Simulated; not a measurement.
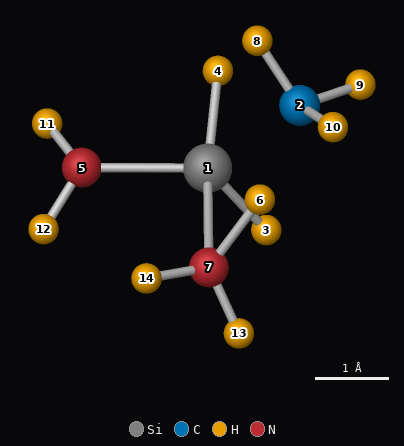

Fig. 1: The starting structure (ball-and-stick view, seen at a tilt; atoms are numbered from 1 in the order of the input).

# Geometry relaxation of CH₁₀N₂Si (part 1 of 2)

- system: CH₁₀N₂Si
- method: RKS PBE0-D4/def2-SVP

The input holds or restrains some coordinates. Figures and captions count atoms from 1; the log counts them from 0 in places.

Input
```yaml
crystal:
  periodic: [false, false, false]
  atoms:
    - {symbol: Si, position_ang: [-0.093400, -0.210000, -0.790400]}
    - {symbol: C, position_ang: [1.131500, -0.883100, 0.992700]}
    - {symbol: H, position_ang: [-1.066900, -1.240600, -1.186700]}
    - {symbol: H, position_ang: [1.098000, -0.579700, -1.592500]}
    - {symbol: N, position_ang: [-0.160600, 1.421100, -1.359100]}
    - {symbol: H, position_ang: [-0.134600, -0.295500, 1.186600]}
    - {symbol: N, position_ang: [-1.157700, 0.256200, 0.767100]}
    - {symbol: H, position_ang: [2.020200, -0.282900, 0.832200]}
    - {symbol: H, position_ang: [1.323300, -1.883800, 0.621000]}
    - {symbol: H, position_ang: [1.045200, -0.997700, 2.082900]}
    - {symbol: H, position_ang: [0.284600, 1.646200, -2.231500]}
    - {symbol: H, position_ang: [-0.983300, 1.984900, -1.227000]}
    - {symbol: H, position_ang: [-2.065700, -0.173900, 0.904400]}
    - {symbol: H, position_ang: [-1.240900, 1.238700, 1.000200]}
basis:
  gaussian: {orbitals: def2-SVP}
hamiltonian: {xc: pbe0, dispersion: d4}
relax: {f_tol: 0.04, max_steps: 150, escape_saddle: false, constraints: [{distance: [0, 6]}, {distance: [1, 5]}, {distance: [0, 1]}, {distance: [5, 6]}]}
```

Run as:
```bash
dft run in.yaml --threads 8 --pin off --events-out ev --progress --plain --max-ram 19148MiB
```

What the program printed
```
Functional definition: PBE0
  name "PBE0"
  cite "Adamo & Barone, J. Chem. Phys. 110, 6158 (1999) doi:10.1063/1.478522"
  cite "Perdew, Burke & Ernzerhof, Phys. Rev. Lett. 77, 3865 (1996) doi:10.1103/PhysRevLett.77.3865"
  parent pbe
  parameter a = 0.25
  parameter kappa = 0.804
  parameter beta = 0.06672455060314922
  exchange = (1 - a)*pbe_x(kappa = kappa, mu = beta*pi^2/3) + a*exact_x
  correlation = pbe_c(beta = beta)
1207 factors; integrals over basis functions are off by at most 4.6e-4 eV
mean field evaluation 1: about -12031.6251 eV, gradient 7.2e1 eV
mean field evaluation 2: about -12024.0473 eV, gradient 9.0e1 eV
mean field evaluation 4: about -12042.4858 eV, gradient 3.7e0 eV
mean field evaluation 8: about -12042.5307 eV, gradient 9.0e-2 eV
mean field evaluation 16: about -12042.5307 eV, gradient 1.4e-5 eV
mean field -12042.53067194 eV, -442.5548394732 hartree, gradient 1.4e-5 eV, S^2 0.000000; 0 other end points of the search recorded, 0 dependent functions left out
the calculation of the forces begins
reference -12042.53070151 eV, -442.5548405602 hartree; 22, 22 occupied and 88, 88 virtual orbitals, 1207 factors
relax step   1: F+E_penalty+E_count = -12042.75061127 eV  Δ(F+E_penalty+E_count) = +0.000e0 eV  max|allowed force component| = 5.897e-1 eV/Å  Δτ_max = 0.0000 Å  (25 SCF iters, accepted)
  distance Si 0 - N 6 held at 1.943163 Å   reaction = -1.1367e-1 eV/Å
  distance C 1 - H 5 held at 1.409213 Å   reaction = -8.0794e-1 eV/Å
  distance Si 0 - C 1 held at 2.265588 Å   reaction = +8.1264e-1 eV/Å
  distance H 5 - N 6 held at 1.235754 Å   reaction = +1.8582e-1 eV/Å
these checks for a lower state are left out or cut short: starts, cluster_reference, orbital_swaps, neighbouring_geometries, increment
1207 factors; integrals over basis functions are off by at most 4.7e-4 eV
mean field -12042.61074753 eV, -442.5577821969 hartree, gradient 7.6e-5 eV, S^2 0.000000; 0 other end points of the search recorded, 0 dependent functions left out
the calculation of the forces begins
reference -12042.61077724 eV, -442.5577832890 hartree; 22, 22 occupied and 88, 88 virtual orbitals, 1207 factors
relax step   2: F+E_penalty+E_count = -12042.82922068 eV  Δ(F+E_penalty+E_count) = -7.861e-2 eV  max|allowed force component| = 1.985e-1 eV/Å  Δτ_max = 0.1004 Å  (25 SCF iters, accepted)
  distance Si 0 - N 6 held at 1.943163 Å   reaction = -3.9903e-1 eV/Å
  distance C 1 - H 5 held at 1.409213 Å   reaction = -8.9709e-1 eV/Å
  distance Si 0 - C 1 held at 2.265588 Å   reaction = +5.9253e-1 eV/Å
  distance H 5 - N 6 held at 1.235754 Å   reaction = -5.6993e-2 eV/Å
these checks for a lower state are left out or cut short: starts, cluster_reference, orbital_swaps, neighbouring_geometries, increment
1207 factors; integrals over basis functions are off by at most 4.7e-4 eV
mean field -12042.62239938 eV, -442.5582103944 hartree, gradient 4.7e-5 eV, S^2 0.000000; 0 other end points of the search recorded, 0 dependent functions left out
the calculation of the forces begins
reference -12042.62242916 eV, -442.5582114890 hartree; 22, 22 occupied and 88, 88 virtual orbitals, 1207 factors
relax step   3: F+E_penalty+E_count = -12042.84072557 eV  Δ(F+E_penalty+E_count) = -1.150e-2 eV  max|allowed force component| = 8.991e-2 eV/Å  Δτ_max = 0.0330 Å  (23 SCF iters, accepted)
  distance Si 0 - N 6 held at 1.943163 Å   reaction = -4.1071e-1 eV/Å
  distance C 1 - H 5 held at 1.409213 Å   reaction = -9.6262e-1 eV/Å
  distance Si 0 - C 1 held at 2.265588 Å   reaction = +5.4885e-1 eV/Å
  distance H 5 - N 6 held at 1.235754 Å   reaction = -6.4292e-2 eV/Å
these checks for a lower state are left out or cut short: starts, cluster_reference, orbital_swaps, neighbouring_geometries, increment
1207 factors; integrals over basis functions are off by at most 4.7e-4 eV
mean field evaluation 32: about -12042.6261 eV, gradient 4.6e-5 eV
mean field -12042.62613564 eV, -442.5583476997 hartree, gradient 4.6e-5 eV, S^2 0.000000; 0 other end points of the search recorded, 0 dependent functions left out
the calculation of the forces begins
reference -12042.62616542 eV, -442.5583487940 hartree; 22, 22 occupied and 88, 88 virtual orbitals, 1207 factors
relax step   4: F+E_penalty+E_count = -12042.84440633 eV  Δ(F+E_penalty+E_count) = -3.681e-3 eV  max|allowed force component| = 8.863e-2 eV/Å  Δτ_max = 0.0258 Å  (23 SCF iters, accepted)
  distance Si 0 - N 6 held at 1.943163 Å   reaction = -3.9569e-1 eV/Å
  distance C 1 - H 5 held at 1.409213 Å   reaction = -9.5752e-1 eV/Å
  distance Si 0 - C 1 held at 2.265588 Å   reaction = +5.6443e-1 eV/Å
  distance H 5 - N 6 held at 1.235754 Å   reaction = -2.4743e-2 eV/Å
these checks for a lower state are left out or cut short: starts, cluster_reference, orbital_swaps, neighbouring_geometries, increment
1207 factors; integrals over basis functions are off by at most 4.6e-4 eV
mean field -12042.62855683 eV, -442.5584366765 hartree, gradient 4.8e-5 eV, S^2 0.000000; 0 other end points of the search recorded, 0 dependent functions left out
the calculation of the forces begins
reference -12042.62858660 eV, -442.5584377707 hartree; 22, 22 occupied and 88, 88 virtual orbitals, 1207 factors
relax step   5: F+E_penalty+E_count = -12042.84671197 eV  Δ(F+E_penalty+E_count) = -2.306e-3 eV  max|allowed force component| = 6.419e-2 eV/Å  Δτ_max = 0.0359 Å  (24 SCF iters, accepted)
  distance Si 0 - N 6 held at 1.943163 Å   reaction = -3.5087e-1 eV/Å
  distance C 1 - H 5 held at 1.409213 Å   reaction = -9.2893e-1 eV/Å
  distance Si 0 - C 1 held at 2.265588 Å   reaction = +5.7198e-1 eV/Å
  distance H 5 - N 6 held at 1.235754 Å   reaction = +3.0394e-2 eV/Å
these checks for a lower state are left out or cut short: starts, cluster_reference, orbital_swaps, neighbouring_geometries, increment
1207 factors; integrals over basis functions are off by at most 4.6e-4 eV
mean field -12042.62902188 eV, -442.5584537669 hartree, gradient 4.6e-5 eV, S^2 0.000000; 0 other end points of the search recorded, 0 dependent functions left out
the calculation of the forces begins
reference -12042.62905165 eV, -442.5584548611 hartree; 22, 22 occupied and 88, 88 virtual orbitals, 1207 factors
relax step   6: F+E_penalty+E_count = -12042.84716088 eV  Δ(F+E_penalty+E_count) = -4.489e-4 eV  max|allowed force component| = 4.144e-2 eV/Å  Δτ_max = 0.0163 Å  (25 SCF iters, accepted)
  distance Si 0 - N 6 held at 1.943163 Å   reaction = -3.3811e-1 eV/Å
  distance C 1 - H 5 held at 1.409213 Å   reaction = -9.0616e-1 eV/Å
  distance Si 0 - C 1 held at 2.265588 Å   reaction = +5.6195e-1 eV/Å
  distance H 5 - N 6 held at 1.235754 Å   reaction = +3.6978e-2 eV/Å
these checks for a lower state are left out or cut short: starts, cluster_reference, orbital_swaps, neighbouring_geometries, increment
1207 factors; integrals over basis functions are off by at most 4.6e-4 eV
mean field -12042.62913819 eV, -442.5584580413 hartree, gradient 4.6e-5 eV, S^2 0.000000; 0 other end points of the search recorded, 0 dependent functions left out
the calculation of the forces begins
reference -12042.62916797 eV, -442.5584591355 hartree; 22, 22 occupied and 88, 88 virtual orbitals, 1207 factors
relax step   7: F+E_penalty+E_count = -12042.84725836 eV  Δ(F+E_penalty+E_count) = -9.748e-5 eV  max|allowed force component| = 2.433e-2 eV/Å  Δτ_max = 0.0146 Å  (25 SCF iters, accepted)
  distance Si 0 - N 6 held at 1.943163 Å   reaction = -3.3650e-1 eV/Å
  distance C 1 - H 5 held at 1.409213 Å   reaction = -9.0475e-1 eV/Å
  distance Si 0 - C 1 held at 2.265588 Å   reaction = +5.6509e-1 eV/Å
  distance H 5 - N 6 held at 1.235754 Å   reaction = +2.0578e-2 eV/Å
1207 factors; integrals over basis functions are off by at most 4.6e-4 eV
mean field evaluation 64: about -12042.6291 eV, gradient 1.4e-5 eV
```

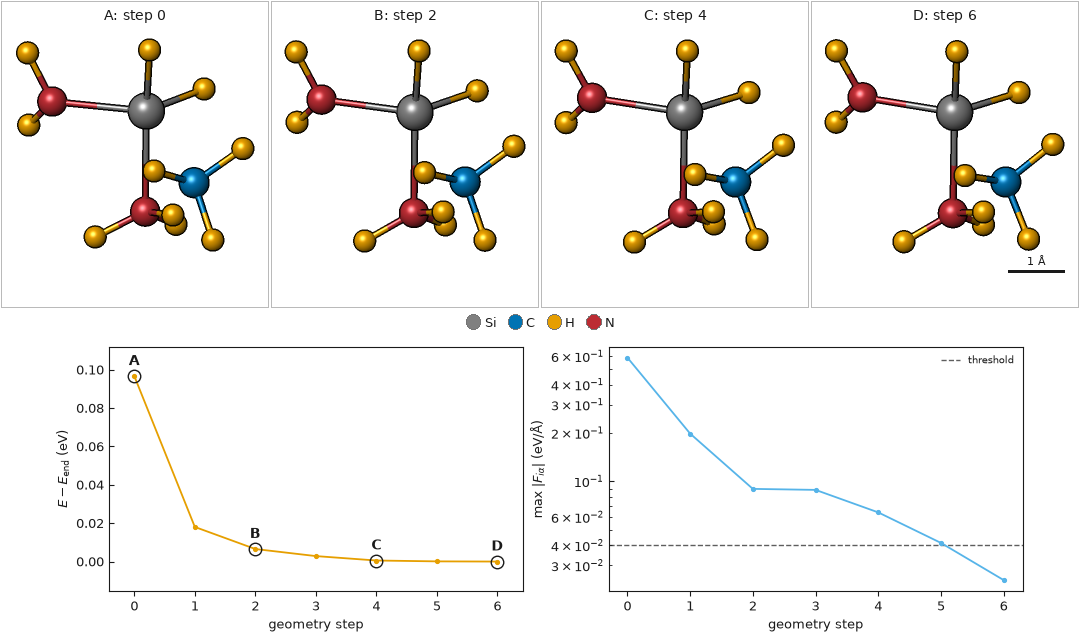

Fig. 2: Frames of the restrained relaxation (ball-and-stick view, seen at a tilt) above the curves, on which the letters mark them (the first geometry is step 0 here and step 1 in the log).

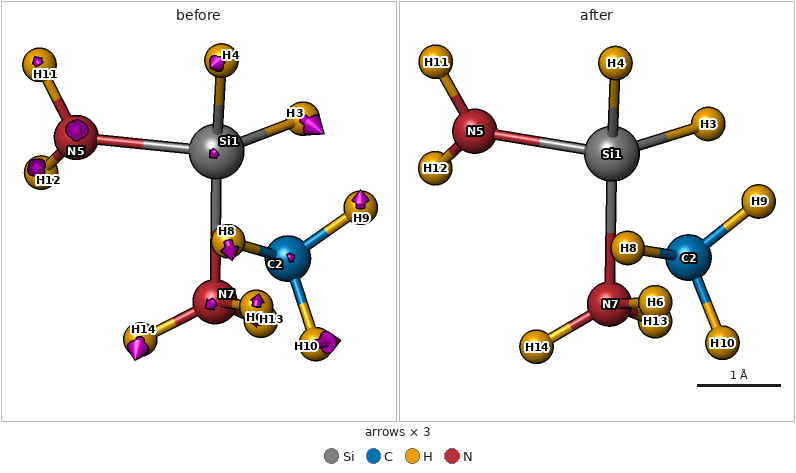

Fig. 3: Before (left) and after (right) the restrained relaxation, at one scale (ball-and-stick view, seen at a tilt). The pink arrows give the displacements, magnified 3 times. The energy falls by 0.097 eV in 6 geometry steps. The largest force component goes from 0.59 to 0.024 eV/Å. The largest move after the best rigid fit is that of H10, 0.14 Å. By element the largest moves are H 0.14 Å, N 0.14 Å, Si 0.04 Å, C 0.03 Å. Among the contacts that change: Si1–H3 1.472 → 1.505 Å, Si1–H4 1.483 → 1.516 Å, C2–H8 1.084 → 1.101 Å, C2–H10 1.100 → 1.109 Å. Among the angles that change: Si1–N5–H12 121.2° → 124.9°, Si1–N7–H6 73.2° → 69.8°, H13–N7–H14 107.9° → 110.4°. (Atoms are counted from 1 in the order of the input.)

The PBE0-D4/def2-SVP run behind this (14 atoms in its input) took 3.5 s (wall time) on 8 threads of AMD EPYC 9R45. The host was shared with other jobs. The program was a development build.
